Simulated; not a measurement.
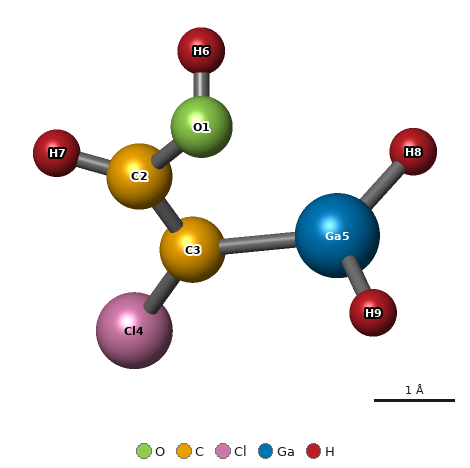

Figure 1. The structure as given in the input (ball-and-stick view, seen at a tilt; atoms are numbered from 1 in the order of the input). Sticks mark near contacts.

**C₂H₄ClGaO: molecular dynamics (part 1 of 2)**

System: C₂H₄ClGaO, SMILES OC=[C](Cl)[GaH2].
Method: RKS PBE-d3bjatm/def2-SVP.

The geometry comes from this level: PBE0-D4/def2-TZVP. Figures and captions count atoms from 1; the log counts them from 0 in places.

Log:
```
Functional definition: PBE
  name "PBE"
  cite "Perdew, Burke & Ernzerhof, Phys. Rev. Lett. 77, 3865 (1996) doi:10.1103/PhysRevLett.77.3865"
  parent pbe
  parameter kappa = 0.804
  parameter beta = 0.06672455060314922
  exchange = pbe_x(kappa = kappa, mu = beta*pi^2/3)
  correlation = pbe_c(beta = beta)
1241 factors; their error is unknown
mean field evaluation 1: about -69044.9052 eV, gradient 6.5e1 eV
mean field evaluation 2: about -69014.8141 eV, gradient 1.3e2 eV
mean field evaluation 4: about -69053.1480 eV, gradient 1.7e1 eV
mean field evaluation 8: about -69053.7522 eV, gradient 3.3e-1 eV
mean field evaluation 16: about -69053.6902 eV, gradient 2.1e-3 eV
mean field -69053.69016378 eV, -2537.6763072466 hartree, gradient 6.1e-5 eV, S^2 0.000000; 0 other end points of the search recorded, 0 dependent functions left out
the calculation of the forces begins
reference -69053.69020218 eV, -2537.6763086579 hartree; 36, 36 occupied and 76, 76 virtual orbitals, 1241 factors
md step     0: t =     0.00 fs  T =   300.0 K  F+E_penalty+E_count = -69053.89382643 eV  E_kin = 0.271446 eV  conserved = -69053.62238043 eV  (29 SCF iters)
these checks for a lower state are left out or cut short: starts, cluster_reference, orbital_swaps, neighbouring_geometries, increment
1241 factors; their error is unknown
mean field -69053.69203305 eV, -2537.6763759412 hartree, gradient 1.0e-5 eV, S^2 0.000000; 0 other end points of the search recorded, 0 dependent functions left out
[... from here on the field's lines of each further geometry are left out, up to the last ...]
md step     1: t =     0.50 fs  T =   301.8 K  F+E_penalty+E_count = -69053.89547644 eV  E_kin = 0.273089 eV  conserved = -69053.62238702 eV  (32 SCF iters)
md step     2: t =     1.00 fs  T =   279.8 K  F+E_penalty+E_count = -69053.87501281 eV  E_kin = 0.253170 eV  conserved = -69053.62184271 eV  (32 SCF iters)
md step     3: t =     1.50 fs  T =   242.1 K  F+E_penalty+E_count = -69053.84013838 eV  E_kin = 0.219063 eV  conserved = -69053.62107583 eV  (32 SCF iters)
md step     4: t =     2.00 fs  T =   201.2 K  F+E_penalty+E_count = -69053.80245071 eV  E_kin = 0.182093 eV  conserved = -69053.62036139 eV  (31 SCF iters)
md step     5: t =     2.50 fs  T =   169.3 K  F+E_penalty+E_count = -69053.77306744 eV  E_kin = 0.153209 eV  conserved = -69053.61986735 eV  (32 SCF iters)
md step     6: t =     3.00 fs  T =   154.9 K  F+E_penalty+E_count = -69053.75979536 eV  E_kin = 0.140134 eV  conserved = -69053.61967700 eV  (32 SCF iters)
md step     7: t =     3.50 fs  T =   161.2 K  F+E_penalty+E_count = -69053.76565538 eV  E_kin = 0.145861 eV  conserved = -69053.61982096 eV  (32 SCF iters)
md step     8: t =     4.00 fs  T =   185.8 K  F+E_penalty+E_count = -69053.78834569 eV  E_kin = 0.168101 eV  conserved = -69053.62028674 eV  (31 SCF iters)
md step     9: t =     4.50 fs  T =   220.6 K  F+E_penalty+E_count = -69053.82051885 eV  E_kin = 0.199585 eV  conserved = -69053.62099746 eV  (32 SCF iters)
md step    10: t =     5.00 fs  T =   253.6 K  F+E_penalty+E_count = -69053.85117948 eV  E_kin = 0.229501 eV  conserved = -69053.62177017 eV  (32 SCF iters)
md step    11: t =     5.50 fs  T =   272.5 K  F+E_penalty+E_count = -69053.86875284 eV  E_kin = 0.246582 eV  conserved = -69053.62229571 eV  (32 SCF iters)
md step    12: t =     6.00 fs  T =   269.5 K  F+E_penalty+E_count = -69053.86591998 eV  E_kin = 0.243846 eV  conserved = -69053.62223370 eV  (32 SCF iters)
md step    13: t =     6.50 fs  T =   246.8 K  F+E_penalty+E_count = -69053.84456552 eV  E_kin = 0.223280 eV  conserved = -69053.62147932 eV  (31 SCF iters)
md step    14: t =     7.00 fs  T =   217.3 K  F+E_penalty+E_count = -69053.81683952 eV  E_kin = 0.196633 eV  conserved = -69053.62043379 eV  (32 SCF iters)
md step    15: t =     7.50 fs  T =   198.1 K  F+E_penalty+E_count = -69053.79880707 eV  E_kin = 0.179228 eV  conserved = -69053.61983826 eV  (31 SCF iters)
md step    16: t =     8.00 fs  T =   198.6 K  F+E_penalty+E_count = -69053.79954608 eV  E_kin = 0.179732 eV  conserved = -69053.62010680 eV  (31 SCF iters)
md step    17: t =     8.50 fs  T =   215.0 K  F+E_penalty+E_count = -69053.81514188 eV  E_kin = 0.194550 eV  conserved = -69053.62092323 eV  (31 SCF iters)
md step    18: t =     9.00 fs  T =   234.1 K  F+E_penalty+E_count = -69053.83310170 eV  E_kin = 0.211830 eV  conserved = -69053.62164742 eV  (29 SCF iters)
md step    19: t =     9.50 fs  T =   243.4 K  F+E_penalty+E_count = -69053.84173824 eV  E_kin = 0.220252 eV  conserved = -69053.62191228 eV  (32 SCF iters)
the calculation of the forces begins
reference -69053.63365011 eV, -2537.6742304075 hartree; 36, 36 occupied and 76, 76 virtual orbitals, 1241 factors
1241 factors; their error is unknown
mean field evaluation 192: about -69053.6955 eV, gradient 5.1e-2 eV
mean field -69053.63361139 eV, -2537.6742289846 hartree, gradient 1.1e-5 eV, S^2 0.000000; 1 other end points of the search recorded, 0 dependent functions left out
the calculation of the forces begins
reference -69053.63365011 eV, -2537.6742304075 hartree; 36, 36 occupied and 76, 76 virtual orbitals, 1241 factors
md step    20: t =    10.00 fs  T =   237.4 K  F+E_penalty+E_count = -69053.83604610 eV  E_kin = 0.214784 eV  conserved = -69053.62174004 eV  (29 SCF iters)
```

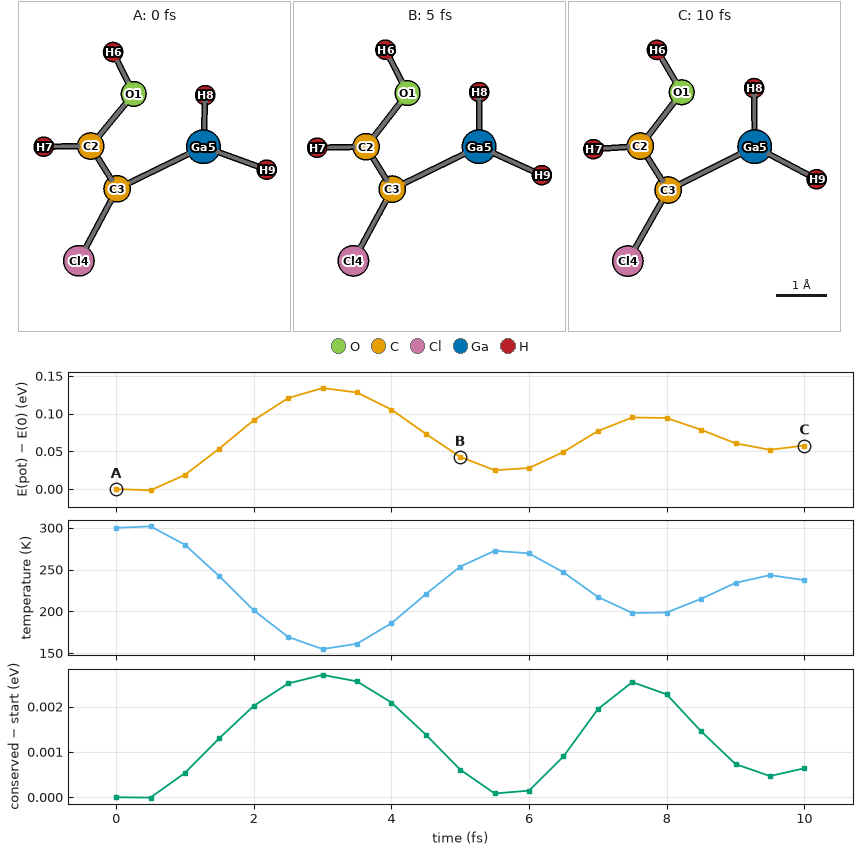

Figure 2. Frames of the molecular dynamics (ball-and-stick, seen at a tilt) above the curves, on which the letters mark them. The trajectory kept here has 21 frames over 10 fs. The temperature starts at 300 K, ranges from 155 to 302 K and averages 235 K over the second half. The potential energy ends 0.058 eV above its first value. The conserved quantity stays within 0.0027 eV. After an unweighted best fit of the last frame on the first, the root-mean-square displacement is 0.10 Å, and H9 has moved furthest (0.18 Å).

```
Total energy: -69053.83608482 eV, -2537.6816697457 hartree
Atom 0 at    -0.225002     1.241631     0.603385 Å, force    -0.129869     0.293764     0.462782 eV/Å
Atom 1 at     0.475142     0.108353     1.058169 Å, force    -0.465500    -0.759793    -1.531782 eV/Å
Atom 2 at     0.570520    -0.879804     0.116933 Å, force    -0.508403     1.344933     0.888750 eV/Å
Atom 3 at     1.460053    -2.300965     0.438010 Å, force     0.355983    -0.544500    -0.089596 eV/Å
Atom 4 at    -0.470877    -0.094109    -1.406100 Å, force    -0.120810    -0.145772    -0.021199 eV/Å
Atom 5 at    -0.857203     1.581391     1.292163 Å, force     0.449728    -0.376469    -0.567326 eV/Å
Atom 6 at     0.897557     0.131993     2.047587 Å, force     0.349039     0.121459     0.942599 eV/Å
Atom 7 at    -2.067587    -0.194520    -1.324427 Å, force     0.311402     0.023828    -0.143229 eV/Å
Atom 8 at     0.420023     0.456958    -2.602801 Å, force    -0.241570     0.042551     0.059002 eV/Å
Dipole moment:    -0.226654     0.328435     0.424578 e Å
```

Trajectory as extended XYZ (Å, eV, eV/Å), 21 frames, from step=0 to step=20:
```
9
Properties=species:S:1:pos:R:3:forces:R:3 step=0 time_fs=0.0 energy=-69053.89383 temperature=300.0
O    -0.2098    1.2337    0.5526    0.3712   0.2479  -0.5354
C     0.4612    0.1033    1.0478   -0.2431   0.7035   0.4405
C     0.5609   -0.8579    0.1441    0.0447  -0.7482  -0.7378
Cl    1.4489   -2.2959    0.4180    0.2687  -0.4639   0.0031
Ga   -0.4618   -0.0969   -1.3844   -0.0398   0.0053  -0.0638
H    -0.9544    1.4624    1.1204   -0.5534   0.1733   0.4219
H     0.8591    0.1746    2.0548    0.2434   0.0318   0.6143
H    -2.0115   -0.3371   -1.4071   -0.1771  -0.0306  -0.0083
H     0.3075    0.6137   -2.5463    0.0853   0.0810  -0.1344
9
Properties=species:S:1:pos:R:3:forces:R:3 step=1 time_fs=0.5 energy=-69053.89548 temperature=301.8
O    -0.2099    1.2334    0.5550   -0.2866   0.4634  -0.0508
C     0.4621    0.1008    1.0446   -0.1534   1.0092   1.0975
C     0.5615   -0.8570    0.1450    0.0498  -0.9731  -0.9714
Cl    1.4492   -2.2958    0.4190    0.2698  -0.4537  -0.0020
Ga   -0.4623   -0.0967   -1.3855    0.0272   0.0135  -0.0496
H    -0.9630    1.4759    1.1379    0.1559  -0.0834  -0.1031
H     0.8639    0.1741    2.0630    0.0954  -0.0117   0.2215
H    -2.0092   -0.3292   -1.4015   -0.2289  -0.0391  -0.0169
H     0.3147    0.6054   -2.5489    0.0709   0.0749  -0.1251
9
Properties=species:S:1:pos:R:3:forces:R:3 step=2 time_fs=1.0 energy=-69053.87501 temperature=279.8
O    -0.2100    1.2332    0.5573   -0.8323   0.6574   0.3672
C     0.4629    0.0986    1.0415   -0.0684   1.2947   1.7148
C     0.5621   -0.8563    0.1457    0.0529  -1.1776  -1.1840
Cl    1.4496   -2.2958    0.4200    0.2715  -0.4448  -0.0076
Ga   -0.4629   -0.0966   -1.3865    0.0899   0.0228  -0.0414
H    -0.9712    1.4892    1.1550    0.7531  -0.3199  -0.5583
H     0.8690    0.1735    2.0716   -0.0464  -0.0529  -0.1546
H    -2.0075   -0.3213   -1.3960   -0.2730  -0.0459  -0.0252
H     0.3221    0.5972   -2.5518    0.0528   0.0663  -0.1110
9
Properties=species:S:1:pos:R:3:forces:R:3 step=3 time_fs=1.5 energy=-69053.84014 temperature=242.1
O    -0.2102    1.2331    0.5597   -1.2317   0.8111   0.6878
C     0.4638    0.0966    1.0389    0.0026   1.5459   2.2513
C     0.5627   -0.8558    0.1462    0.0527  -1.3502  -1.3657
Cl    1.4500   -2.2958    0.4210    0.2738  -0.4378  -0.0132
Ga   -0.4634   -0.0965   -1.3876    0.1463   0.0322  -0.0387
H    -0.9776    1.5017    1.1709    1.2027  -0.5175  -0.9117
H     0.8740    0.1729    2.0799   -0.1704  -0.0887  -0.4840
H    -2.0064   -0.3136   -1.3906   -0.3074  -0.0506  -0.0331
H     0.3296    0.5892   -2.5551    0.0315   0.0557  -0.0927
9
Properties=species:S:1:pos:R:3:forces:R:3 step=4 time_fs=2.0 energy=-69053.80245 temperature=201.2
O    -0.2106    1.2331    0.5621   -1.4830   0.9168   0.9038
C     0.4646    0.0949    1.0367    0.0549   1.7497   2.6789
C     0.5633   -0.8556    0.1464    0.0479  -1.4799  -1.5079
Cl    1.4504   -2.2959    0.4221    0.2766  -0.4333  -0.0188
Ga   -0.4639   -0.0964   -1.3887    0.1949   0.0406  -0.0407
H    -0.9811    1.5129    1.1846    1.5017  -0.6676  -1.1555
H     0.8785    0.1720    2.0871   -0.2699  -0.1169  -0.7481
H    -2.0061   -0.3060   -1.3852   -0.3305  -0.0532  -0.0407
H     0.3372    0.5813   -2.5585    0.0074   0.0438  -0.0711
9
Properties=species:S:1:pos:R:3:forces:R:3 step=5 time_fs=2.5 energy=-69053.77307 temperature=169.3
O    -0.2112    1.2333    0.5648   -1.5970   0.9723   1.0182
C     0.4654    0.0935    1.0350    0.0870   1.8956   2.9804
C     0.5640   -0.8558    0.1463    0.0375  -1.5574  -1.6032
Cl    1.4509   -2.2960    0.4231    0.2801  -0.4319  -0.0239
Ga   -0.4644   -0.0962   -1.3897    0.2342   0.0471  -0.0464
H    -0.9810    1.5226    1.1955    1.6598  -0.7674  -1.2923
H     0.8824    0.1709    2.0924   -0.3413  -0.1364  -0.9375
H    -2.0065   -0.2985   -1.3799   -0.3413  -0.0535  -0.0482
H     0.3448    0.5736   -2.5621   -0.0189   0.0315  -0.0471
9
Properties=species:S:1:pos:R:3:forces:R:3 step=6 time_fs=3.0 energy=-69053.75980 temperature=154.9
O    -0.2121    1.2336    0.5675   -1.5847   0.9769   1.0349
C     0.4663    0.0926    1.0339    0.0991   1.9762   3.1468
C     0.5646   -0.8562    0.1458    0.0204  -1.5764  -1.6469
Cl    1.4514   -2.2961    0.4241    0.2842  -0.4337  -0.0285
Ga   -0.4648   -0.0961   -1.3908    0.2633   0.0511  -0.0548
H    -0.9770    1.5304    1.2033    1.6871  -0.8153  -1.3258
H     0.8855    0.1694    2.0955   -0.3834  -0.1465  -1.0484
H    -2.0078   -0.2912   -1.3748   -0.3393  -0.0518  -0.0556
H     0.3524    0.5659   -2.5658   -0.0467   0.0195  -0.0218
9
Properties=species:S:1:pos:R:3:forces:R:3 step=7 time_fs=3.5 energy=-69053.76565 temperature=161.2
O    -0.2132    1.2340    0.5705   -1.4507   0.9278   0.9534
C     0.4672    0.0920    1.0334    0.0916   1.9882   3.1746
C     0.5652   -0.8569    0.1451   -0.0036  -1.5339  -1.6365
Cl    1.4518   -2.2962    0.4251    0.2889  -0.4390  -0.0323
Ga   -0.4653   -0.0959   -1.3919    0.2816   0.0521  -0.0648
H    -0.9689    1.5363    1.2079    1.5881  -0.8083  -1.2554
H     0.8877    0.1676    2.0961   -0.3959  -0.1473  -1.0798
H    -2.0099   -0.2839   -1.3697   -0.3246  -0.0481  -0.0630
H     0.3598    0.5582   -2.5696   -0.0753   0.0083   0.0039
```

Timing: the run behind this (9 atoms in its input) took 39 s (wall time) on 4 threads of Arm Neoverse N1. The command was `dft run in.yaml --threads 4 --pin off --events-out ev --progress --plain --max-ram 10444MiB`. The host was shared with other jobs. The program was a development build.
